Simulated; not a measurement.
**P2+ (doublet): inputs that go wrong**

2 inputs are run for P2+ (doublet) as typed; the log has to tell whether the result can be used and what must change.

Method: the settings change from run to run; program: unnamed code, Gaussian basis.

20 further runs of the same task are left out: 9 that didn't finish, 11 set aside as unsound or not needed. Runs told in other sessions of the task aren't counted.

## Step 1: What is computed

The geometry is a PBE0/def2-TZVP stationary point (not a proven minimum) of the parent state, kept for this charge and spin.

2 atoms, charge 1, spin multiplicity 2.

Atoms are counted from 1 here; the program's logs count them from 0.

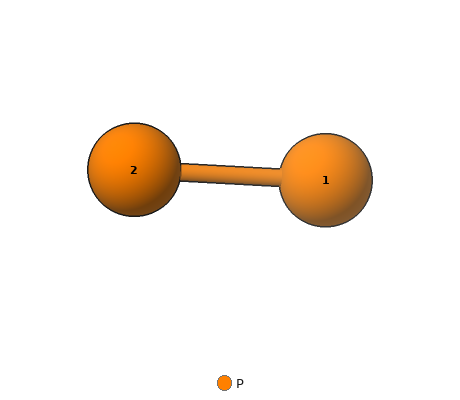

The structure; phosphorus orange; atoms are numbered from 1 in the order of the file.

Coordinates:

```tsv
atom	x (Å)	y (Å)	z (Å)
P1	0.0000	0.0000	0.0000
P2	0.0000	0.0000	2.0558
```

## Step 2: Try 1

The input, in.yaml:

```yaml
crystal:
  periodic: [false, false, false]
  atoms:
    - {symbol: P, position_ang: [0.000000, 0.000000, 0.000000]}
    - {symbol: P, position_ang: [0.000000, 0.000000, 2.055800]}
basis:
  gaussian: {orbitals: def2-mTZVP}
total_charge: 1
magnetization: {spin_polarized: false, initial_magnetization: 1}
correlation: {active_space: {ras: {orbitals: [14, 1, 29], electrons: 49, max_holes: 2, max_particles: 2}, fixed_orbitals: true}}
```

Launch:

```console
$ dft run in.yaml --threads 1 --pin off --events-out ev --progress --plain --max-ram 2393MiB
```

The log of the run:

```text
Functional definition: HF
  name "HF"
  cite "Fock, Z. Phys. 61, 126 (1930) doi:10.1007/BF01340294"
  parent pbe
  exchange = exact_x
  correlation = 0
346 factors; integrals over basis functions are off by at most 1.4e-3 eV
mean field evaluation 1: about -18532.1873 eV, gradient 7.8e0 eV
mean field evaluation 2: about -18532.1977 eV, gradient 7.8e0 eV
mean field evaluation 4: about -18532.4936 eV, gradient 5.6e-1 eV
mean field evaluation 8: about -18532.4980 eV, gradient 2.5e-4 eV
mean field evaluation 16: about -18533.8594 eV, gradient 3.7e-2 eV
mean field evaluation 32: about -18533.8580 eV, gradient 6.8e-2 eV
mean field -18533.85805067 eV, -681.1067206619 hartree, gradient 1.4e-6 eV, S^2 0.750000; 10 other end points of the search recorded, 0 dependent functions left out
reference -18533.85805067 eV, -681.1067206619 hartree; 15, 14 occupied and 29, 30 virtual orbitals, 346 factors
Error: 49 electrons in 44 orbitals form no window around the highest filled level of the reference
```

Wall time 0.69 s (1 thread of Arm Neoverse V1, shared host).

What is wrong: The run stopped with an error. The electron count of the restricted space is wrong. Fix: count the correlated electrons again.

## Step 3: Try 2

The input, in.yaml:

```yaml
crystal:
  periodic: [false, false, false]
  atoms:
    - {symbol: P, position_ang: [0.000000, 0.000000, 0.000000]}
    - {symbol: P, position_ang: [0.000000, 0.000000, 2.055800]}
basis:
  gaussian: {orbitals: def2-mTZVP}
total_charge: 1
magnetization: {spin_polarized: false, initial_magnetization: 1}
correlation: {active_space: {ras: {orbitals: [4, 1, 29], electrons: 6, max_holes: 2, max_particles: 2}, fixed_orbitals: true}}
accuracy: high
scf: {lower_state_search: full}
```

The command is unchanged.

The log of the run:

```text
Functional definition: HF
  name "HF"
  cite "Fock, Z. Phys. 61, 126 (1930) doi:10.1007/BF01340294"
  parent pbe
  exchange = exact_x
  correlation = 0
692 factors; integrals over basis functions are off by at most 3.2e-9 eV
mean field evaluation 1: about -18532.1815 eV, gradient 7.7e0 eV
mean field evaluation 2: about -18532.1980 eV, gradient 7.8e0 eV
mean field evaluation 4: about -18532.4938 eV, gradient 5.6e-1 eV
mean field evaluation 8: about -18532.4982 eV, gradient 4.7e-4 eV
mean field evaluation 16: about -18532.4982 eV, gradient 6.4e-6 eV
mean field evaluation 32: about -18533.8581 eV, gradient 2.9e-8 eV
mean field evaluation 64: about -18533.8573 eV, gradient 8.5e-2 eV
mean field evaluation 96: about -18533.8581 eV, gradient 1.2e-2 eV
mean field evaluation 128: about -18533.7926 eV, gradient 7.7e-1 eV
mean field evaluation 160: about -18530.8777 eV, gradient 8.2e-5 eV
mean field -18533.85814346 eV, -681.1067240718 hartree, gradient 2.8e-8 eV, S^2 0.750000; 16 other end points of the search recorded, 0 dependent functions left out
reference -18533.85814346 eV, -681.1067240718 hartree; 15, 14 occupied and 29, 30 virtual orbitals, 692 factors
Error: 6 electrons in 34 orbitals form no window around the highest filled level of the reference
```

Wall time 1.7 s (1 thread of Arm Neoverse V1, shared host).

Diagnosis: The run stopped with an error. The electron count of the restricted space is wrong. To mend it, count the correlated electrons again.

## Step 4: Summary

```tsv
try	level	ended	cause	time
1	CISD/def2-mTZVP	stopped by an error	the electron count of the restricted space is wrong	0.69 s
2	CISD/def2-mTZVP	stopped by an error	the electron count of the restricted space is wrong	1.7 s
```

2 stopped by an error.
